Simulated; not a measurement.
# ScAl (Pm-3m): phonon inputs changed

Which inputs matter for the phonons of ScAl (Pm-3m), and which break the run?

Main program and level: unnamed code; DFT LDA, scalar-relativistic, plane waves, PAW.

## (1) Set-up

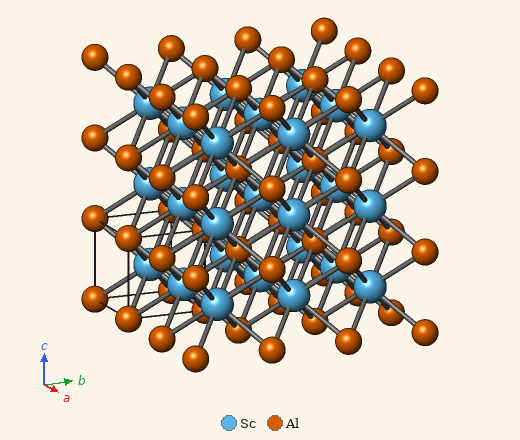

The cell as given, slightly off an axis (scandium blue, aluminium orange). 3×3×3 cells are drawn. Some periodic images of atoms are drawn too.

## (2) Zone-centre response

The cell comes from relaxations at this level that are not shown. The zone centre comes first: it holds the modes that light can see, as far as symmetry allows. No field response is asked, since the mesh shows no gap.

Contents of input.yaml:

```yaml
crystal:
  lattice:
    - [3.3070649254, 0.0, 0.0]
    - [0.0, 3.3070649254, 0.0]
    - [0.0, 0.0, 3.3070649254]
  atoms:
    - { symbol: Sc, position: [0.5, 0.5, 0.5] }
    - { symbol: Al, position: [0.0, 0.0, 0.0] }
kpoints:
  mp_grid: { grid: [12, 12, 12] }
hamiltonian:
  xc: lda
scf:
  occupations: { method: methfessel_paxton, width: 0.15 }
output:
  eigenvalues: true
phonons:
  method: dfpt
```

Launch:

```bash
$ dft run input.yaml --threads 4 --pin off --max-ram 7168MiB --backend cpu --events-out ev --progress --plain --runs-dir out
```

Numbers of over 12 decimals in the logs are rounded to 6 here.

The log of the run:

```text
Engine: dft, aarch64-unknown-linux-gnu
Pseudopotentials: kind: paw
Pseudopotential: Sc, paw, valence charge 11, recommended cutoff 420 eV (normal), Sc.paw
Pseudopotential: Al, paw, valence charge 3, recommended cutoff 420 eV (normal), Al.paw
Functional definition: SPW92
  exchange = slater_x
  correlation = pw_c
Crystal: 2 atoms, lattice volume = 36.168 Å³
Basis set: ecut = 420 eV, 739 PW (Γ), exchange–correlation on 48×48×48 points (8 copies of the dense FFT grid, shifted against one another)
Bands: 11, of which v1, the nominal top of the filled ones, is band 7 counted from 1 (6 counted from 0)
Symmetry: 48 space group operations
k-points: 196 of 1728 (irreducible under 8 space group operations, time reversal used)
Non-local potential: Sc, projectors of the file, l = 0: 3, l = 1: 2, l = 2: 3, l = 3: 1
Non-local potential: Al, projectors of the file, l = 0: 2, l = 1: 2, l = 2: 1
PAW form: soft (Blöchl's): semilocal exchange-correlation on the pseudo side does not see the compensation charge
PAW frozen core: Sc, regenerated for the run's functional, and the local potential with it (the file was generated under x = pbe(κ = 0.804, μ = 0.219515), c = pbe(β = 0.066725))
PAW frozen core: Al, regenerated for the run's functional, and the local potential with it (the file was generated under x = pbe(κ = 0.804, μ = 0.219515), c = pbe(β = 0.066725))
PAW one-centre angular grid: Sc, 590 points (default); XC on 64 Gauss nodes
PAW one-centre angular grid: Al, 110 points (default); XC on 64 Gauss nodes
Initial density: superposition of atomic densities (neutral atoms: chi_scale 0, normalization atom), corrected by the library's trained network
Initial wavefunctions: pseudopotential atomic-orbital guess
Functional: x = slater, c = lda
SCF iter   1: F=—  HF=-2602.871933 eV  |F-HF|=—  |Δ(HF+E_count)|=         —  Δρ=3.98e-3  dr2=5.53e-3  ethr=1.77e-3  ⟨swp⟩=5.0  Hψ=11435  notcnv=0
preconditioner: auto → none  [metal: Δε(μ)=0.083 eV  Ē_g=5.078 eV  σ=0.150 eV  W_gap=0.40  n_scr=6 (ndim 8)  ℏωp=15.1 eV  f_vac=0.000  D(μ)=0.70/eV (n_scr^D=0)  sad-step TF]
SCF iter   2: F=—  HF=-2602.871149 eV  |F-HF|=—  |Δ(HF+E_count)|=   7.84e-4  S|Δr|=    0.00e0  Δρ=2.45e-3  dr2=1.96e-3  ethr=3.95e-5  ⟨swp⟩=1.0  Hψ=3725  notcnv=0
SCF iter   3: F=—  HF=-2602.870857 eV  |F-HF|=—  |Δ(HF+E_count)|=   2.91e-4  S|Δr|=    0.00e0  Δρ=3.41e-4  dr2=7.04e-5  ethr=1.40e-5  ⟨swp⟩=1.9  Hψ=2468  notcnv=0
SCF iter   4: F=—  HF=-2602.870840 eV  |F-HF|=—  |Δ(HF+E_count)|=   1.74e-5  S|Δr|=    0.00e0  Δρ=1.45e-4  dr2=7.52e-6  ethr=5.03e-7  ⟨swp⟩=2.5  Hψ=3393  notcnv=0
SCF iter   5: F=—  HF=-2602.870839 eV  |F-HF|=—  |Δ(HF+E_count)|=   3.48e-7  S|Δr|=    0.00e0  Δρ=2.50e-5  dr2=2.49e-7  ethr=5.37e-8  ⟨swp⟩=2.5  Hψ=3099  notcnv=0
SCF iter   6: F=—  HF=-2602.870839 eV  |F-HF|=—  |Δ(HF+E_count)|=   2.99e-7  S|Δr|=    0.00e0  Δρ=2.67e-6  dr2=3.01e-9  ethr=1.78e-9  ⟨swp⟩=2.4  Hψ=2898  notcnv=0
SCF iter   7: F=—  HF=-2602.870839 eV  |F-HF|=—  |Δ(HF+E_count)|=  9.23e-11  S|Δr|=    0.00e0  Δρ=1.80e-7  dr2=1.99e-11  ethr=2.15e-11  ⟨swp⟩=2.6  Hψ=3169  notcnv=0
SCF iter   8: F=-2602.870839 eV  HF=-2602.870839 eV  |F-HF|=4.55e-13  |Δ(HF+E_count)|=  2.73e-12  S|Δr|=    0.00e0  Δρ=1.63e-8  dr2=6.04e-14  ethr=1.00e-12  ⟨swp⟩=4.3  Hψ=7170  notcnv=0
SCF 1 converged in 8 iterations: F = -2602.870839 eV  dr2 = 6.04e-14
  greatest PAW one-centre occupation: 0.998 electrons in one spin orbital (limit 2), on the Sc atom at site 0 (counted from 0), in its partial waves of l = 0
DFPT response loops at Γ: preconditioner auto → Kerker (q_TF=auto, 2.329 Å⁻¹) (partly filled bands, converged f_vac=0.000); β = 1.00, the filter's whole step (`scf.mixing.beta` (0.50) is not read by the response loops under this deck's `scf.mixing.preconditioner`; to damp them name `kerker` or `kerker_dos`, under which they read `scf.mixing.beta`, and type it under 1.00, their step now; both keys bind the ground state too); Broyden in place of MSR1
SCF converged after 8 iterations
Stability not checked: this state was not tested for a lower state beside it, because cold or Methfessel-Paxton smearing, or corrected tetrahedra, fill the levels in a way that the test cannot read (fill_not_monotonic; see scf.lower_state_search)
Free energy (F): -2602.870839 eV
Harris-Foulkes:  -2602.870839 eV  (|F-HF|=4.55e-13)
Internal energy: -2602.871741 eV  (E = F + TS)
E sigma→0 (E₀):  -2602.871065 eV
Entropy (-TS):   0.000902 eV (0.451 meV/atom)
Fermi energy:    9.997653 eV
--- Per-component energies (eV) ---
  E_band       = -142.481929
  E_kinetic    = 286.441649
  E_local      = -898.602014  (includes V_loc(G=0)·N_el)
  E_nonlocal   = 98.327350
  E_hartree    = 326.291047
  E_xc         = -143.597352
  E_vxc        = -159.324204  (∫ρ·V_xc dr)
  E_paw        = -1353.842075  (= ΣΔE_a)
  E_vpaw       = -121.906819  (= ΣTr[D̂ρ^β])
  E_aug_tail   = 0.000006  (compensation charges beyond the density's cutoff)
  E_ewald      = -918.250992
  E_core_change = 0.360639  (= ΣΔE_core)
  E_smearing   = 0.000902  (= −TS)
  E_closure    = -0.000000  (closes the sum)
  Σ components = -2602.870839   (vs F -2602.870839, Δ=0.00e0)
--- Band table (eV; the first three rows and the last of 196) ---
  k-point 0: bands = [... 3 lower, -17.6311, 1.3986, 9.2508, 9.2508, 12.8390, 12.8390, 12.8390, 13.9957]
  k-point 1: bands = [... 3 lower, -17.6297, 1.5030, 9.1625, 9.3038, 12.5064, 12.5064, 12.8552, 13.7028]
  k-point 2: bands = [... 3 lower, -17.6260, 1.8112, 8.8080, 9.4558, 11.9685, 11.9685, 12.9000, 13.2675]
  k-point 195: bands = [... 3 lower, -17.7935, 7.3475, 7.3475, 7.3475, 9.7457, 13.1651, 13.1651, 13.1651]
--- Phonons (Γ-DFPT): 2 representative perturbations + reference, on 196 of 1728 k-points (Σ response iterations 6) ---
  k mesh reduced under 8 symmetry operations, with k and −k counted as one. Each operation leaves every solved perturbation unchanged. A smaller set is not used because it would not reduce the number of displacements times k-points to solve
  ASR residual: 1.542e-5 → 0.000e0 eV/Å²; symmetrization residual: 4.057e-7 eV/Å²
  ASR residual per site (eV/Å²): 1.54e-5 1.48e-6
  Γ frequencies (cm⁻¹): 0.00 0.00 0.00 296.27 296.27 296.27
  non-analytic LO–TO correction: not included (Born effective charges unavailable; polar crystals: no LO–TO splitting at Γ)
```

The job ended after 8.2 s (4 threads of Arm Neoverse N1, shared host; peak memory 0.54 GiB).

The column dr2 measures how far the density is from self-consistency, as an energy; F and HF (Harris–Foulkes) agree once it is small.

Numbers from this step:

* volume per atom: 18.08 Å³
* gap on the k-mesh: 0 eV
* sum-rule residual before enforcement: 1.54e-5 eV/Å²
* point group: m-3m
* highest optical mode at the zone centre (no LO-TO term): 296.3 cm⁻¹
* lowest optical zone-centre mode: 296.3 cm⁻¹

Patterns of degenerate modes are one choice out of their space. Modes at Γ, with each element's share of the kinetic energy:

```
mode  frequency (cm⁻¹)  symmetry  Sc %  Al %
   1               0.0  acoustic    62    38
   2               0.0  acoustic    62    38
   3               0.0  acoustic    62    38
   4             296.3       T1u    38    62
   5             296.3       T1u    38    62
   6             296.3       T1u    38    62
```

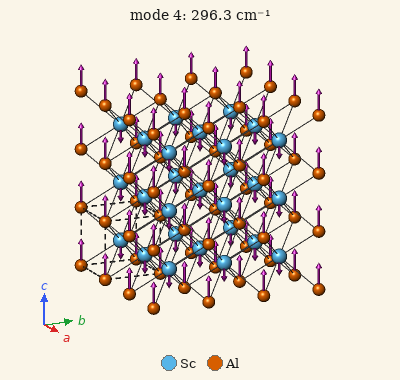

Displacement patterns of mode 4 at Γ; arrows are exaggerated. 3×3×3 cells are drawn. Some periodic images of atoms are drawn too.

Before it was imposed, the acoustic sum rule was missed by 1.5e-5 eV/Å². Small misses are needed for a sound result but don't prove that mesh and cutoff are converged. The lowest optical mode is real, 296 cm⁻¹.

## (3) Response at finite wavevector

Stability and thermal properties need the whole zone. Linear response on a 4×4×4 q mesh gives force constants as far as a supercell of that size would.

Changes to input.yaml since step 2:

```diff
@@ -18 +18,8 @@
   method: dfpt
+  qmesh: [4, 4, 4]
+  temperatures: { t_max: 1000, t_step: 50 }
+  qpath:
+    path:
+      - [[0.0, 0.0, 0.0], [0.0, 0.5, 0.0], [0.5, 0.5, 0.0], [0.0, 0.0, 0.0], [0.5, 0.5, 0.5], [0.0, 0.5, 0.0]]
+      - [[0.5, 0.5, 0.5], [0.5, 0.5, 0.0]]
+    npoints: 10
```

The log of the run:

```text
[...]
Crystal: 2 atoms, lattice volume = 36.168 Å³
Basis set: ecut = 420 eV, 739 PW (Γ), exchange–correlation on 48×48×48 points (8 copies of the dense FFT grid, shifted against one another)
Bands: 11, of which v1, the nominal top of the filled ones, is band 7 counted from 1 (6 counted from 0)
Symmetry: 48 space group operations
k-points: 84 of 1728
[...]
SCF iter   1: F=—  HF=-2602.871956 eV  |F-HF|=—  |Δ(HF+E_count)|=         —  Δρ=3.98e-3  dr2=5.52e-3  ethr=1.77e-3  ⟨swp⟩=5.0  Hψ=4905  notcnv=0
[...]
SCF iter   8: F=-2602.870839 eV  HF=-2602.870839 eV  |F-HF|=0.00e0  |Δ(HF+E_count)|=  2.73e-12  S|Δr|=    0.00e0  Δρ=1.98e-8  dr2=1.33e-13  ethr=1.00e-12  ⟨swp⟩=4.5  Hψ=3094  notcnv=0
SCF 1 converged in 8 iterations: F = -2602.870839 eV  dr2 = 1.33e-13
[...]
iter 1 solved again at ethr=3.33e-9 eV; its pass at ethr=3.10e-3 eV (dr2=4.66e-7 eV) is discarded
SCF iter   1: F=—  HF=-2602.870839 eV  |F-HF|=—  |Δ(HF+E_count)|=         —  Δρ=7.37e-8  dr2=4.61e-13  ethr=3.33e-9  ⟨swp⟩=3.0  Hψ=7940  notcnv=0
eigensolver tolerance schedule: the retry pair's looser diagonalisation over-reported the residual by 1012542.29 of it (diagonalisation noise at an unbounded share of the residual, at the tolerance the schedule requests for it); recorded, not acted on — ethr = c·dr2/N_el stays at c = 1.0e-1
[...]
SCF iter   2: F=-2602.870839 eV  HF=-2602.870839 eV  |F-HF|=4.55e-13  |Δ(HF+E_count)|=  3.08e-10  S|Δr|=    0.00e0  Δρ=3.23e-8  dr2=1.18e-13  ethr=1.00e-12  ⟨swp⟩=3.7  Hψ=3108  notcnv=0
SCF 2 converged in 2 iterations: F = -2602.870839 eV  dr2 = 1.18e-13
phonons: the bands overlap, so this run is a metal and interpolates without the dipole-dipole term. If the crystal is really an insulator or semiconductor, its LO-TO splitting is missing
NSCF: frozen V_eff on 84 k-points
[...]
DFPT response loops at q = (0, 0, 0) (fractional): preconditioner auto → Kerker (q_TF=auto, 2.329 Å⁻¹) (partly filled bands, converged f_vac=0.000); β = 1.00, the filter's whole step (`scf.mixing.beta` (0.50) is not read by the response loops under this deck's `scf.mixing.preconditioner`; to damp them name `kerker` or `kerker_dos`, under which they read `scf.mixing.beta`, and type it under 1.00, their step now; both keys bind the ground state too); Broyden in place of MSR1
[...]
SCF converged after 8 iterations
[...]
Free energy (F): -2602.870839 eV
[...]
Internal energy: -2602.871741 eV  (E = F + TS)
E sigma→0 (E₀):  -2602.871065 eV
Entropy (-TS):   0.000902 eV (0.451 meV/atom)
Fermi energy:    9.997653 eV
[...]
--- Band table (eV; the first three rows and the last of 84) ---
  k-point 0: bands = [... 3 lower, -17.6311, 1.3986, 9.2508, 9.2508, 12.8390, 12.8390, 12.8390, 13.9957]
  k-point 1: bands = [... 3 lower, -17.6297, 1.5030, 9.1625, 9.3038, 12.5064, 12.5064, 12.8552, 13.7028]
  k-point 2: bands = [... 3 lower, -17.6260, 1.8112, 8.8080, 9.4558, 11.9685, 11.9685, 12.9000, 13.2675]
  k-point 83: bands = [... 3 lower, -17.7935, 7.3475, 7.3475, 7.3475, 9.7457, 13.1651, 13.1651, 13.1651]
--- Phonons (Γ-DFPT): 2 representative perturbations + reference (Σ response iterations 6) ---
  ASR residual: 1.313e-5 → 0.000e0 eV/Å²; symmetrization residual: 6.186e-7 eV/Å²
  ASR residual per site (eV/Å²): 1.31e-5 8.51e-7
  Γ frequencies (cm⁻¹): 0.00 0.00 0.00 296.27 296.27 296.27
--- Phonons (arbitrary-q DFPT): 10 irreducible q on the 4×4×4 mesh ---
  q = [0.0000, 0.0000, 0.0000] (star 1, of the zone-centre solve; hermiticity 2.27e-7, symmetrization 4.03e-13): -0.00 0.00 0.00 296.27 296.27 296.27
  q = [0.0000, 0.0000, 0.2500] (star 6, 4 solved perturbations in 1848 linear systems a pass and spin channel, the states on 588 of 1728 k-point pairs; hermiticity 7.48e-8, symmetrization 3.75e-13): 130.27 130.27 135.05 280.70 280.70 292.37
[...]
q = [0.0000, 0.2500, -0.5000] (star 12, 6 solved perturbations on 588 of 1728 k-point pairs; hermiticity 2.29e-7, symmetrization 2.62e-9): 110.48 152.14 179.53 260.55 318.95 325.16
[...]
sum rule: each row above includes the acoustic sum rule's correction from the zone centre's row sums; it moved no ω² by more than (0.28 cm⁻¹)²
  mesh force constants: q→R imaginary residual 3.78e-18; ASR residual 1.313e-5 → 0.000e0 eV/Å²; symmetrization residual 7.105e-15 eV/Å²
  interpolated dispersion: 62 rows × 6 modes
  density of states and harmonic sums: on the 20×20×20 q-mesh, interpolated from the force constants of a 4×4×4 supercell (no non-analytic term)
  largest difference from the sums on the solved wave vectors: F 9.14e-3 eV, S 1.31e-5 and C_V 4.01e-6 eV/K
  zero-point energy: 0.083291 eV/cell   skipped modes (ω ≤ 0): 3   left out of the sums: 6.25e-5 of the cell's modes: C_V's classical limit lies that fraction below 3 k_B per atom; for a crystal, a wire or a layer, F and S can be off by more, and a phonons.interpolated_qmesh denser along its periods is the remedy for the sampling
```

Wall time 3.8 min (4 threads); peak memory 1.2 GiB.

This step gave:

| Item | Value |
| --- | --- |
| sum-rule residual before enforcement | 1.31e-5 eV/Å² |
| lowest frequency on the path | 0 cm⁻¹ |
| highest frequency on the path or at a solved wavevector | 356.5 cm⁻¹ |
| mean frequency | 224 cm⁻¹ |
| Debye temperature (second moment) | 444 K |
| logarithmic mean frequency | 204.7 cm⁻¹ |
| lowest mode on the q mesh (acoustic modes at Γ apart) | 55.25 cm⁻¹ |
| zero-point energy per atom | 41.65 meV |
| heat capacity at 300 K | 22.44 J/(mol atoms K) |
| vibrational entropy at 300 K | 26.71 J/(mol atoms K) |

Frequencies (cm⁻¹) solved at each irreducible wavevector; negative means imaginary. Frequencies by wavevector, by row:

```
q in reciprocal lattice units  star  mode 1  mode 2  mode 3  mode 4  mode 5  mode 6
                        0 0 0     1       0       0       0   296.3   296.3   296.3
                     0 0 0.25     6   130.3   130.3   135.1   280.7   280.7   292.4
                     0 0 -0.5     3   184.8   184.8   249.6   250.9   251.8   251.8
                  0 0.25 0.25    12    55.2   160.2     211   258.6   269.4   325.9
                  0 0.25 -0.5    12   110.5   152.1   179.5   260.6   318.9   325.2
                  0 -0.5 -0.5     3    60.6    60.6   169.7     270   356.5   356.5
               0.25 0.25 0.25     8   138.7   138.7   172.9   301.2   304.9   304.9
               0.25 0.25 -0.5    12   104.2     160   216.5   256.8   322.9   336.3
               0.25 -0.5 -0.5     6   146.2   146.2   215.9   279.1   334.9   334.9
               -0.5 -0.5 -0.5     1   238.7   238.7   238.7   288.4   288.4   288.4
```

Symmetry leaves 10 wavevectors to solve. The lowest mode among them, the acoustic zeros apart, lies at q = (0, 0.25, 0.25) and is real, 55.2 cm⁻¹.

## (4) Test: a key typed from memory

The change under test: a key typed from memory. Against the base run the input also has no q mesh and a cap on SCF iterations.

input.yaml, the sections that differ from step 3:

```yaml
scf:
  occupations: { method: methfessel_paxton, width: 0.15 }
  max_iter: 50
phonons:
  method: dfpt
  dielectrics: [2, 2, 2]
# crystal, kpoints, hamiltonian, output: as in step 3
```

The log of the run:

```text
Error: YAML parse error: error: line 20 column 3: unknown field `dielectrics`, expected one of method, supercell, amplitude, qpath, qmesh, interpolated_qmesh, qpoints, eigenvectors, temperatures, dr2_threshold, exx_dynamical_matrix_threshold, symmetry_images, mixed_precision, dielectric, raman, dynamical_quadrupoles, non_analytic_term, field_mesh, carrier_screening, isolated, response_accuracy, lo_to_directions, rigi [...]
  --> <input>:20:3
   |
18 | phonons:
19 |   method: dfpt
20 |   dielectrics: [2, 2, 2]
   |   ^ unknown field `dielectrics`, expected one of method, supercell, amplitude, qpath, qmesh, interpolated_qmesh, qpoints, eigenvectors, temperatures, dr2_threshold, exx_dynamical_matrix_threshold, symmetry_images, mixed_precision, dielectric, raman, dynamical_quadrupoles, non_analytic_term, field_mesh, carrier_screening, isolated, response_accuracy, lo_to_directions, rigid_motions, displaced_sites, displacement_patterns, masses, electron_phonon_deformation_potentials, third_order, lattice_thermal_conductivity, electrical_resistivity, superconductivity, electron_phonon_force_constants, electron_occupations, carrier_mobility, self_consistent, thermal_expansion, commensurate_couplings
```

It took 0.01 s on 4 threads; peak memory 0.17 GiB.

The input was rejected at the start.

The program's message: “Error: YAML parse error: error: line 20 column 3: unknown field `dielectrics`, expected one of method, supercell, amplitude, qpath, qmesh, interpolated_qmesh, qpoints, eigenvectors, temperatures, dr2_ …”

A key was misspelt on purpose.

## (5) Test: a typed displacement of 0.03 Å

The change under test: a typed displacement of 0.03 Å. A short step drowns in force noise and a long one picks up anharmonic terms. Against the base run the input also has finite displacements, to which this key belongs, in place of linear response, in a 2×2×2 supercell.

input.yaml, the sections that differ from step 4:

```yaml
scf:
  occupations: { method: methfessel_paxton, width: 0.15 }
phonons:
  method: fd
  supercell: [2, 2, 2]
  temperatures: { t_max: 1000, t_step: 50 }
  qpath:
    path:
      - [[0.0, 0.0, 0.0], [0.0, 0.5, 0.0], [0.5, 0.5, 0.0], [0.0, 0.0, 0.0], [0.5, 0.5, 0.5], [0.0, 0.5, 0.0]]
      - [[0.5, 0.5, 0.5], [0.5, 0.5, 0.0]]
    npoints: 10
  amplitude: 0.03
# crystal, kpoints, hamiltonian, output: as in step 4
```

The log of the run:

```text
Engine: dft, aarch64-unknown-linux-gnu
Pseudopotentials: kind: paw
Pseudopotential: Sc, paw, valence charge 11, recommended cutoff 420 eV (normal), Sc.paw
Pseudopotential: Al, paw, valence charge 3, recommended cutoff 420 eV (normal), Al.paw
Functional definition: SPW92
  exchange = slater_x
  correlation = pw_c
Crystal: 16 atoms, lattice volume = 289.346 Å³
Basis set: ecut = 420 eV, 5695 PW (Γ)
Bands: 88, of which v1, the nominal top of the filled ones, is band 56 counted from 1 (55 counted from 0)
Symmetry: 384 space group operations
k-points: 20 of 216
Non-local potential: Sc, projectors of the file, l = 0: 3, l = 1: 2, l = 2: 3, l = 3: 1
Non-local potential: Al, projectors of the file, l = 0: 2, l = 1: 2, l = 2: 1
PAW form: soft (Blöchl's): semilocal exchange-correlation on the pseudo side does not see the compensation charge
PAW frozen core: Sc, regenerated for the run's functional, and the local potential with it (the file was generated under x = pbe(κ = 0.804, μ = 0.219515), c = pbe(β = 0.066725))
PAW frozen core: Al, regenerated for the run's functional, and the local potential with it (the file was generated under x = pbe(κ = 0.804, μ = 0.219515), c = pbe(β = 0.066725))
PAW one-centre angular grid: Sc, 590 points (default); XC on 64 Gauss nodes
PAW one-centre angular grid: Al, 110 points (default); XC on 64 Gauss nodes
Initial density: handed on by an earlier stage of this run
Initial wavefunctions: those handed on with the density
Functional: x = slater, c = lda
SCF iter   1: F=—  HF=-20822.966708 eV  |F-HF|=—  |Δ(HF+E_count)|=         —  Δρ=3.98e-7  dr2=3.46e-10  ethr=8.93e-12  ⟨swp⟩=3.0  Hψ=4315  notcnv=0  defer=2
preconditioner: auto → Kerker (q_TF=auto, 2.329 Å⁻¹)  [metal: Δε(μ)=0.075 eV  Ē_g=5.106 eV  σ=0.150 eV  W_gap=0.37  n_scr=80 (ndim 8)  ℏωp=15.1 eV  f_vac=0.000  D(μ)=5.45/eV (n_scr^D=26)]
SCF iter   2: F=-20822.966708 eV  HF=-20822.966708 eV  |F-HF|=6.55e-11  |Δ(HF+E_count)|=  6.91e-11  S|Δr|=    0.00e0  Δρ=2.20e-7  dr2=9.97e-11  ethr=1.00e-12  ⟨swp⟩=3.4  Hψ=3278  notcnv=0
SCF 1 converged in 2 iterations: F = -20822.966708 eV  dr2 = 9.97e-11
[...]
Bands: 11, of which v1, the nominal top of the filled ones, is band 7 counted from 1 (6 counted from 0)
Symmetry: 48 space group operations
k-points: 84 of 1728
[...]
SCF 2 converged in 2 iterations: F = -2602.870839 eV  dr2 = 2.97e-12
[...]
phonons: the bands overlap, so this run is a metal and interpolates without the dipole-dipole term. If the crystal is really an insulator or semiconductor, its LO-TO splitting is missing
Symmetry: 6 space group operations
k-points: 32 of 216 (time reversal used)
[...]
SCF 3 converged in 7 iterations: F = -20822.963742 eV  dr2 = 3.03e-11
Symmetry: 4 space group operations
k-points: 52 of 216 (time reversal used)
[...]
```

It took 65 s on 4 threads; peak memory 1.5 GiB.

The run was cut off at the time limit after its SCF cycle had converged; no result of it is taken.

The program's message: “Warning: RAYON”

(Continued in part 2 of 2.)

[Logs are printed without paths, hosts, clocks, repeated set-up lines and the standing remarks that a program may print on its own settings, such as how far it seeks lower states.]

[Hosts, paths, dates, database ids (printed as entryN), source tags and the programs' standing remarks are cut or masked in the printed files.]
